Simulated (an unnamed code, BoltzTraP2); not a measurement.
# Carriers in BeTe

How do electrons and holes move in BeTe? Find the band edges, their curvature and the transport coefficients against doping.

Calculated with the unnamed code; DFT LDA, scalar-relativistic, plane waves, PAW.

### 1. Starting point

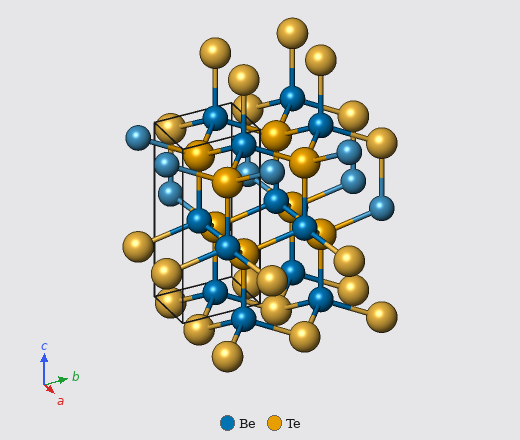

Start, viewed slightly off an axis; beryllium blue, tellurium orange. 2×2×1 cells are drawn. Some periodic images of atoms are drawn too.

### 2. A first look on a coarse mesh

A cheap first run: it tells metal from semiconductor and sets the mesh and the occupations of what follows.

File input.yaml:

```yaml
crystal:
  lattice:
    - [3.996638, 0.0, 0.0]
    - [-1.998319, 3.46119, 0.0]
    - [0.0, 0.0, 6.586771]
  atoms:
    - { symbol: Be, position: [0.666667, 0.333333, 0.500433] }
    - { symbol: Be, position: [0.333333, 0.666667, 0.000433] }
    - { symbol: Te, position: [0.666667, 0.333333, 0.874568] }
    - { symbol: Te, position: [0.333333, 0.666667, 0.374568] }
kpoints:
  mp_grid: { grid: [6, 6, 4] }
hamiltonian:
  xc: lda
scf:
  occupations: { method: gaussian, width: 0.1 }
output:
  forces: true
  stress: true
  eigenvalues: true
```

Started as:

```bash
$ dft run input.yaml --threads 2 --pin off --max-ram 5120MiB --backend cpu --events-out ev --progress --plain --runs-dir out
```

Numbers of over 12 decimals in the logs are rounded to 6 here.

Log:

```text
Warning: the atoms were moved onto the symmetric positions of the space group found under crystal.symmetry.tolerance 1.0e-5 (fractional; no operation is sought that the atoms, as they stand in a round, miss by more than twice it, and no atom is moved by as much as it), and the run uses the moved positions. Before a round's move an operation carried an atom to 4.00e-6 Å from where it should land, the largest such dist [...]
Engine: dft, aarch64-unknown-linux-gnu
Pseudopotentials: kind: paw
Pseudopotential: Be, paw, valence charge 2, recommended cutoff 420 eV (normal), Be.paw
Pseudopotential: Te, paw, valence charge 16, recommended cutoff 420 eV (normal), Te.paw
Functional definition: SPW92
  exchange = slater_x
  correlation = pw_c
Crystal: 4 atoms, lattice volume = 91.116 Å³
Basis set: ecut = 420 eV, 1763 PW (Γ)
Bands: 22, of which v1, the nominal top of the filled ones, is band 18 counted from 1 (17 counted from 0)
Symmetry: 12 space group operations
Space group: P63mc (ITA 186), of the structure as read, at distance tolerance 4.5e-5 Å
k-points: 21 of 144 (time reversal used)
Non-local potential: Be, projectors of the file, l = 0: 2, l = 1: 2, l = 2: 1
Non-local potential: Te, projectors of the file, l = 0: 2, l = 1: 2, l = 2: 2, l = 3: 2
PAW form: soft (Blöchl's): semilocal exchange-correlation on the pseudo side does not see the compensation charge
PAW frozen core: Be, regenerated for the run's functional, and the local potential with it (the file was generated under x = pbe(κ = 0.804, μ = 0.219515), c = pbe(β = 0.066725))
PAW frozen core: Te, regenerated for the run's functional, and the local potential with it (the file was generated under x = pbe(κ = 0.804, μ = 0.219515), c = pbe(β = 0.066725))
PAW one-centre angular grid: Be, 110 points (default); XC on 64 Gauss nodes
PAW one-centre angular grid: Te, 590 points (default); XC on 64 Gauss nodes
Initial density: superposition of atomic densities (neutral atoms: chi_scale 0, normalization atom), corrected by the library's trained network
Initial wavefunctions: pseudopotential atomic-orbital guess
Functional: x = slater, c = lda
SCF iter   1: F=—  HF=-13832.223455 eV  |F-HF|=—  |Δ(HF+E_count)|=         —  Δρ=4.91e-3  dr2=1.76e-2  ethr=1.77e-3  ⟨swp⟩=7.1  Hψ=2346  notcnv=0
preconditioner: auto → Resta (q_TF=auto, 2.337 Å⁻¹)  ε∞=4.1  [insulator: Δε(μ)=2.232 eV  Ē_g=8.830 eV  σ=0.100 eV  W_gap=1.00  n_scr=22 (ndim 8)  ℏωp=15.6 eV  f_vac=0.018  D(μ)=0.00/eV (n_scr^D=0)  ε∞_Penn≈4.1]
SCF iter   2: F=—  HF=-13832.218162 eV  |F-HF|=—  |Δ(HF+E_count)|=   5.29e-3  Δρ=2.22e-3  dr2=2.49e-3  ethr=4.88e-5  ⟨swp⟩=2.1  Hψ=724  notcnv=0
SCF iter   3: F=—  HF=-13832.217307 eV  |F-HF|=—  |Δ(HF+E_count)|=   8.54e-4  Δρ=3.96e-4  dr2=1.60e-4  ethr=6.92e-6  ⟨swp⟩=2.9  Hψ=880  notcnv=0
SCF iter   4: F=—  HF=-13832.217270 eV  |F-HF|=—  |Δ(HF+E_count)|=   3.71e-5  Δρ=1.51e-4  dr2=2.11e-5  ethr=4.43e-7  ⟨swp⟩=2.2  Hψ=648  notcnv=0
SCF iter   5: F=—  HF=-13832.217272 eV  |F-HF|=—  |Δ(HF+E_count)|=   1.64e-6  Δρ=2.90e-5  dr2=1.37e-6  ethr=5.87e-8  ⟨swp⟩=2.5  Hψ=764  notcnv=0
SCF iter   6: F=-13832.217272 eV  HF=-13832.217272 eV  |F-HF|=2.78e-9  |Δ(HF+E_count)|=   1.41e-7  Δρ=5.61e-6  dr2=4.17e-8  ethr=2.78e-10  ⟨swp⟩=4.3  Hψ=2159  notcnv=0
SCF 1 converged in 6 iterations: F = -13832.217272 eV  dr2 = 4.17e-8
  greatest PAW one-centre occupation: 0.999 electrons in one spin orbital (limit 2), on the Te atom at site 3 (counted from 0), in its partial waves of l = 2
SCF converged after 6 iterations
Free energy (F): -13832.217272 eV
Harris-Foulkes:  -13832.217272 eV  (|F-HF|=2.78e-9)
Internal energy: -13832.217272 eV  (E = F + TS)
E sigma→0 (E₀):  -13832.217272 eV
Fermi energy:    8.070817 eV
--- Per-component energies (eV) ---
  E_band       = -551.058042
  E_kinetic    = 401.299676
  E_local      = -2791.105838  (includes V_loc(G=0)·N_el)
  E_nonlocal   = -599.085583
  E_hartree    = 1729.243109
  E_xc         = -285.289512
  E_vxc        = -249.512052  (∫ρ·V_xc dr)
  E_paw        = -9131.958828  (= ΣΔE_a)
  E_vpaw       = -771.150601  (= ΣTr[D̂ρ^β])
  E_aug_tail   = -0.000394  (compensation charges beyond the density's cutoff)
  E_ewald      = -3156.737799
  E_core_change = 1.417897  (= ΣΔE_core)
  E_smearing   = -0.000000  (= −TS)
  E_closure    = 0.000000  (closes the sum)
  Σ components = -13832.217272   (vs F -13832.217272, Δ=0.00e0)
--- Forces (eV/Å), atoms counted from 1 ---
  atom   1  Be     0.00000000     0.00000000     0.00432722
  atom   2  Be     0.00000000    -0.00000000     0.00432722
  atom   3  Te     0.00000000    -0.00000000    -0.00433213
  atom   4  Te     0.00000000     0.00000000    -0.00433213
  max |Σ_I F_I| component: 9.82e-6 eV/Å
--- Stress (GPa, compression-positive) ---
       -3.471986       0.000000       0.000000
        0.000000      -3.471986       0.000000
        0.000000       0.000000      -3.415036
  P = ⅓ Tr σ = -3.4530 GPa (-34.530 kbar)
--- Band table (eV; the first three rows and the last of 21) ---
  k-point 0: bands = [... 14 lower, 5.7755, 6.8112, 6.9723, 6.9723, 9.6620, 10.3591, 10.3713, 10.3713]
  k-point 1: bands = [... 14 lower, 5.9142, 5.9142, 6.7448, 6.7448, 9.7823, 10.5674, 10.6118, 10.6118]
  k-point 2: bands = [... 14 lower, 6.2884, 6.2884, 6.2884, 6.2884, 10.1221, 10.1221, 11.1938, 11.1938]
  k-point 20: bands = [... 14 lower, 3.1659, 3.1659, 5.3167, 5.3167, 10.2241, 10.2241, 11.7765, 11.7765]
```

The job ended after 2.2 s (2 threads of Arm Neoverse V2, shared host; peak memory 0.3 GiB; 3.8 s of CPU time).

The column dr2 measures how far the density is from self-consistency, as an energy; F and HF (Harris–Foulkes) agree once it is small.

This step gave:

| Item | Value |
| --- | --- |
| free energy | -13832.2173 eV |
| pressure | -3.453 GPa |
| energy per atom | -3458.0543 eV |
| volume per atom | 22.78 Å³ |
| VBM k | 0, 0, 0 |
| CBM k | 0, -0.5, 0 |
| gap on the ground-state mesh | 2.199 eV |
| direct gap on the ground-state mesh | 2.690 eV |

The cell starts stretched (-3.5 GPa), and the mesh shows a gap of 2.20 eV.

### 3. Relaxing the structure

Band edges move by tens of meV for each per cent of volume, so cell and ions are relaxed before anything is read from the bands.

input.yaml, the sections that differ from step 2:

```yaml
kpoints:
  mp_grid: { grid: [9, 9, 4] }
scf:
  occupations: { method: gaussian, width: 0.02 }
output:
  forces: true
  stress: true
  eigenvalues: true
  write_density: true
  write_potential: true
  elf: true
  volumetric_format: npy
relax:
  adjacent_minimum: "off"
  f_tol: 0.005
  max_steps: 80
  cell: { stress_tol: 0.05 }
# crystal, hamiltonian: as in step 2
```

Log:

```text
[...]
Crystal: 4 atoms, lattice volume = 91.116 Å³
Basis set: ecut = 420 eV, 1763 PW (Γ)
Bands: 22, of which v1, the nominal top of the filled ones, is band 18 counted from 1 (17 counted from 0)
Symmetry: 12 space group operations
[...]
k-points: 36 of 324 (time reversal used)
[...]
SCF iter   1: F=—  HF=-13832.230234 eV  |F-HF|=—  |Δ(HF+E_count)|=         —  Δρ=4.87e-3  dr2=1.69e-2  ethr=1.77e-3  ⟨swp⟩=8.0  Hψ=4252  notcnv=0
[...]
SCF iter   6: F=-13832.224051 eV  HF=-13832.224051 eV  |F-HF|=5.08e-9  |Δ(HF+E_count)|=   1.86e-7  Δρ=5.87e-6  dr2=4.35e-8  ethr=2.78e-10  ⟨swp⟩=8.2  Hψ=5769  notcnv=0
SCF 1 converged in 6 iterations: F = -13832.224051 eV  dr2 = 4.35e-8
[...]
relax step   1: F+E_penalty+E_count = -13832.22405124 eV  Δ(F+E_penalty+E_count) = +0.000e0 eV  max|allowed force component| = 6.695e-3 eV/Å  Δτ_max = 0.0000 Å  P = -3.477 GPa  Ω = 91.116 Å³  (6 SCF iters, dr2 threshold 1.00e-7 eV, accepted)
Crystal: 4 atoms, lattice volume = 82.833 Å³
Basis set: ecut = 420 eV, 1653 PW (Γ)
[...]
iter 1 solved again at ethr=2.04e-4 eV; its pass at ethr=3.10e-3 eV (dr2=7.33e-2 eV) is discarded
[...]
SCF iter   6: F=-13832.268755 eV  HF=-13832.268755 eV  |F-HF|=2.31e-8  |Δ(HF+E_count)|=   1.30e-6  Δρ=7.06e-6  dr2=5.11e-8  ethr=1.11e-9  ⟨swp⟩=11.2  Hψ=5959  notcnv=0
SCF 2 converged in 6 iterations: F = -13832.268755 eV  dr2 = 5.11e-8
[...]
relax step   2: F+E_penalty+E_count = -13832.26875461 eV  Δ(F+E_penalty+E_count) = -4.470e-2 eV  max|allowed force component| = 1.694e-2 eV/Å  Δτ_max = 0.0047 Å  P = +2.270 GPa  Ω = 82.833 Å³  energy of the carried Pulay correction = +1.576e-3 eV  (6 SCF iters, dr2 threshold 4.00e-7 eV, accepted)
Crystal: 4 atoms, lattice volume = 85.918 Å³
Basis set: ecut = 420 eV, 1713 PW (Γ)
[...]
SCF iter   5: F=-13832.287429 eV  HF=-13832.287429 eV  |F-HF|=2.67e-7  |Δ(HF+E_count)|=   2.33e-7  Δρ=2.08e-5  dr2=3.55e-7  ethr=1.11e-9  ⟨swp⟩=8.9  Hψ=6378  notcnv=0
SCF 3 converged in 5 iterations: F = -13832.287429 eV  dr2 = 3.55e-7
relax step   3: F+E_penalty+E_count = -13832.28742905 eV  Δ(F+E_penalty+E_count) = -1.867e-2 eV  max|allowed force component| = 1.064e-3 eV/Å  Δτ_max = 0.0022 Å  P = -0.200 GPa  Ω = 85.918 Å³  energy of the carried Pulay correction = +9.683e-4 eV  (5 SCF iters, dr2 threshold 4.00e-7 eV, accepted)
[...]
relax step   4: F+E_penalty+E_count = -13832.28765004 eV  Δ(F+E_penalty+E_count) = -2.210e-4 eV  max|allowed force component| = 1.780e-3 eV/Å  Δτ_max = 0.0001 Å  P = -0.002 GPa  Ω = 85.650 Å³  energy of the carried Pulay correction = +1.020e-3 eV  (4 SCF iters, dr2 threshold 1.04e-7 eV, accepted)
[...]
SCF iter   1: F=—  HF=-13832.286705 eV  |F-HF|=—  |Δ(HF+E_count)|=         —  Δρ=5.81e-5  dr2=5.13e-7  ethr=1.24e-6  ⟨swp⟩=3.1  Hψ=6156  notcnv=0
eigensolver tolerance schedule: the retry pair's looser diagonalisation over-reported the residual by 869.84 of it (diagonalisation noise at 0.53 of the residual, at the tolerance the schedule requests for it); recorded, not acted on — ethr = c·dr2/N_el stays at c = 1.0e-1
[...]
SCF iter   2: F=—  HF=-13832.286705 eV  |F-HF|=—  |Δ(HF+E_count)|=   5.98e-9  Δρ=2.86e-5  dr2=1.21e-7  ethr=1.42e-9  ⟨swp⟩=2.4  Hψ=1471  notcnv=0
[...]
SCF iter   5: F=-13832.286705 eV  HF=-13832.286705 eV  |F-HF|=7.28e-12  |Δ(HF+E_count)|=  1.29e-10  Δρ=1.71e-7  dr2=2.94e-11  ethr=1.00e-12  ⟨swp⟩=5.0  Hψ=4117  notcnv=0
SCF 5 converged in 5 iterations: F = -13832.286705 eV  dr2 = 2.94e-11
relax step   5: F+E_penalty+E_count = -13832.28670473 eV  Δ(F+E_penalty+E_count) = +9.453e-4 eV  max|allowed force component| = 1.779e-3 eV/Å  Δτ_max = 0.0000 Å  P = -0.008 GPa  Ω = 85.650 Å³  stress off target by 7.75e-3 GPa  SCF on the basis re-selected at this cell (its energy is not comparable with the rows above)  (5 SCF iters)
basis re-selected at this cell: Δ(F+E_penalty+E_count) = +9.453e-4 eV, ΔP = -0.005 GPa vs the last step (what re-selecting the basis moved, of the pressure what is left beyond the Pulay correction that the steps carried, after the strain that the cell walked since its last selection, with what the two solves' SCF thresholds leave and, on support functions, any second-order correction that the steps lacked; it is no m [...]
SCF converged after 5 iterations
Free energy (F): -13832.286705 eV
[...]
Internal energy: -13832.286705 eV  (E = F + TS)
E sigma→0 (E₀):  -13832.286705 eV
Fermi energy:    8.863333 eV
[...]
--- Forces (eV/Å), atoms counted from 1 ---
  atom   1  Be    -0.00000000     0.00000000     0.00177927
  atom   2  Be     0.00000000    -0.00000000     0.00177927
  atom   3  Te    -0.00000000    -0.00000000    -0.00177922
  atom   4  Te     0.00000000     0.00000000    -0.00177922
  max |Σ_I F_I| component: 1.09e-7 eV/Å
--- Stress (GPa, compression-positive) ---
       -0.007748       0.000000      -0.000000
        0.000000      -0.007748       0.000000
       -0.000000       0.000000      -0.007412
  P = ⅓ Tr σ = -0.0076 GPa (-0.076 kbar)
--- Band table (eV; the first three rows and the last of 36) ---
  k-point 0: bands = [... 14 lower, 6.5192, 7.6142, 7.8305, 7.8305, 10.6758, 11.1507, 11.1507, 11.3124]
  k-point 1: bands = [... 14 lower, 6.6689, 6.6689, 7.5764, 7.5764, 10.7899, 11.4104, 11.4104, 11.5015]
  k-point 2: bands = [... 14 lower, 7.0751, 7.0751, 7.0751, 7.0751, 11.1095, 11.1095, 12.0305, 12.0305]
  k-point 35: bands = [... 14 lower, 3.6609, 3.6609, 5.9939, 5.9939, 11.0962, 11.0962, 12.5404, 12.5404]
--- Relaxed structure (4 steps of the walk, 4 accepted, 1 SCFs on fresh bases) ---
  F+E_penalty+E_count = -13832.28670473 eV   max|allowed force component| = 1.779e-3 eV/Å   (the final SCF, on the basis selected at the relaxed cell)
  cell:  # Å, volume = 85.6503 Å³
    - [3.911752, 0.0, 0]
    - [-1.955876, 3.387677, 0]
    - [0, 0.0, 6.463319]
  atoms:
    - { symbol: Be, position: [0.666667, 0.333333, 0.500793] }
    - { symbol: Be, position: [0.333333, 0.666667, 0.000793022] }
    - { symbol: Te, position: [0.666667, 0.333333, 0.874208] }
    - { symbol: Te, position: [0.333333, 0.666667, 0.374208] }
```

The job ended after 18 s (2 threads; peak memory 0.35 GiB).

Step by step:

```csv
step,energy less that of the first step (eV),largest force component (eV/Å),pressure (GPa),volume (Å³)
1,0.0000,0.0067,-3.48,91.12
2,-0.0447,0.0169,2.27,82.83
3,-0.0634,0.0011,-0.20,85.92
4,-0.0636,0.0018,0.00,85.65
5*,-0.0627,0.0018,-0.01,85.65
```

Relaxation steps marked * repeat the geometry before them on a plane-wave basis chosen anew for their cell, so energy and pressure can jump there.

The run keeps the 12 symmetry operations that it works with, so distortions that break them were not tested.

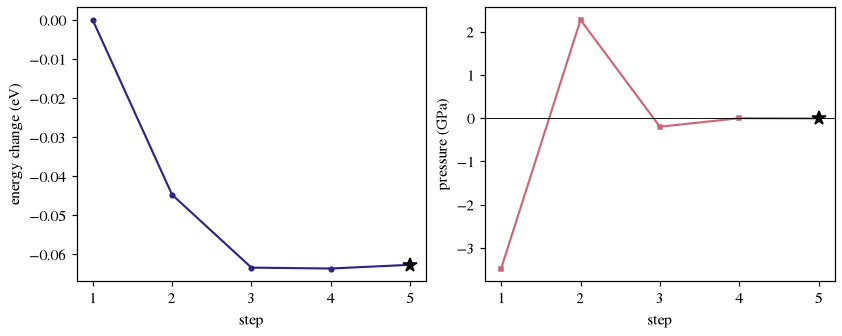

Energy and pressure along the relaxation. Stars mark steps on a basis chosen anew.

```csv
"conventional cell, symmetrised",before,after,change
a (Å),3.997,3.912,-2.1 %
b (Å),3.997,3.912,-2.1 %
c (Å),6.587,6.463,-1.9 %
volume (Å³/atom),22.78,21.41,-6.0 %
```

This step gave:

```yaml
free_energy: -13832.2867 eV
pressure: -0.007636 GPa
energy_per_atom: -3458.0717 eV
volume_per_atom: 21.41 Å³
cbm_k: 0.3333, 0.3333, 0
gap_on_the_ground_state_mesh: 2.066 eV
direct_gap_on_the_ground_state_mesh: 2.845 eV
```

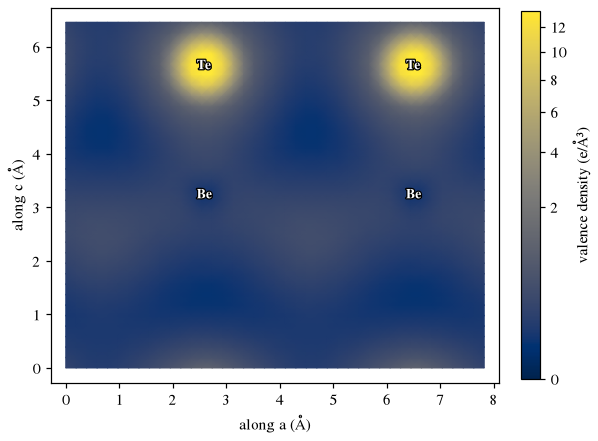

Valence density in the ac plane at fractional y = 0.333, with atoms of Be and Te within 0.2 Å of it. It is the smooth field of the valence electrons, not physical close to the nuclei. The colour scale is stretched toward low values.

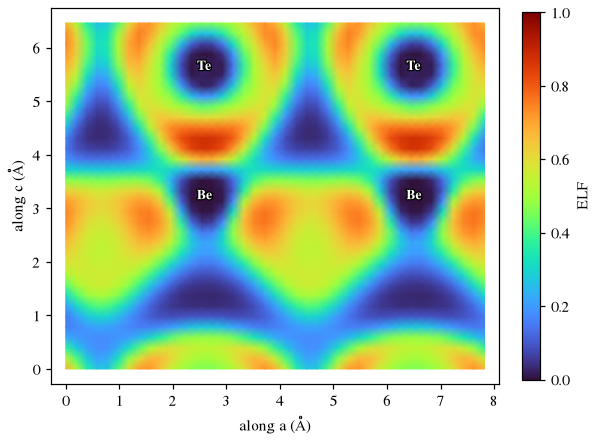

ELF in the ac plane at fractional y = 0.333, with atoms of Be and Te within 0.2 Å of it. It is the smooth field of the valence electrons, not physical close to the nuclei.

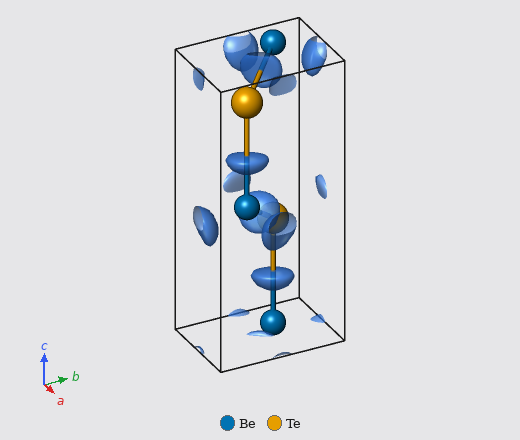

Surface of ELF = 0.81.

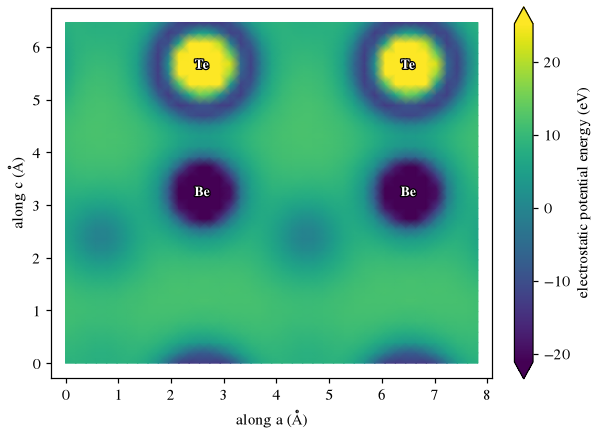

Electrostatic potential energy in the ac plane at fractional y = 0.333, with atoms of Be and Te within 0.2 Å of it. With pseudopotentials it is smooth inside the atoms' cores, unlike the true potential.

The cell shrank by 6.0 % in volume.

### 4. Tight relaxation

The runs that follow take small differences, which need a base closer to rest than an ordinary relaxation gives.

File input.yaml:

```yaml
crystal:
  lattice:
    - [3.9117519988, 0.0, 0.0]
    - [-1.9558759994, 3.3876766042, 0.0]
    - [0.0, 0.0, 6.4633189468]
  atoms:
    - { symbol: Be, position: [0.6666666667, 0.3333333333, 0.5007930219] }
    - { symbol: Be, position: [0.3333333333, 0.6666666667, 0.0007930219] }
    - { symbol: Te, position: [0.6666666667, 0.3333333333, 0.8742079781] }
    - { symbol: Te, position: [0.3333333333, 0.6666666667, 0.3742079781] }
kpoints:
  mp_grid: { grid: [9, 9, 4] }
hamiltonian:
  xc: lda
scf:
  occupations: { method: fixed }
output:
  forces: true
  stress: true
  eigenvalues: true
relax:
  adjacent_minimum: "off"
  f_tol: 0.001
  max_steps: 60
  cell: { stress_tol: 0.01 }
```

Log:

```text
[...]
Crystal: 4 atoms, lattice volume = 85.650 Å³
Basis set: ecut = 420 eV, 1689 PW (Γ)
Bands: 22, of which v1, the nominal top of the filled ones, is band 18 counted from 1 (17 counted from 0)
Symmetry: 12 space group operations
[...]
k-points: 36 of 324 (time reversal used)
[...]
--- Relaxed structure (3 steps of the walk, 3 accepted, 1 SCFs on fresh bases) ---
[...]
cell:  # Å, volume = 85.6389 Å³
    - [3.911490, 0.0, 0]
    - [-1.955745, 3.387450, 0]
    - [0, 0, 6.463322]
  atoms:
    - { symbol: Be, position: [0.666667, 0.333333, 0.500817] }
    - { symbol: Be, position: [0.333333, 0.666667, 0.000816719] }
    - { symbol: Te, position: [0.666667, 0.333333, 0.874184] }
    - { symbol: Te, position: [0.333333, 0.666667, 0.374184] }
[key lines of the parts left out:]
SCF converged after 6 iterations
Free energy (F): -13832.286706 eV
Fermi energy:    7.832963 eV
P = ⅓ Tr σ = 0.0005 GPa (0.005 kbar)
```

Wall time 13 s (2 threads); peak memory 0.34 GiB.

Little changed from the start: no atom moved by 0.005 Å and no cell edge by 0.1 %.

This step gave:

| Item | Value |
| --- | --- |
| pressure | 5.12e-4 GPa |
| gap on the ground-state mesh | 2.064 eV |
| direct gap on the ground-state mesh | 2.846 eV |

[end of part 1 of 3]

[Launcher and loader lines and one remark on files are left out of these logs.]

[Logs are printed without paths, hosts, clocks, repeated set-up lines and the standing remarks that a program may print on its own settings, such as how far it seeks lower states.]

[Hosts, paths, dates, database ids (printed as entryN), source tags and the programs' standing remarks are cut or masked in the printed files.]
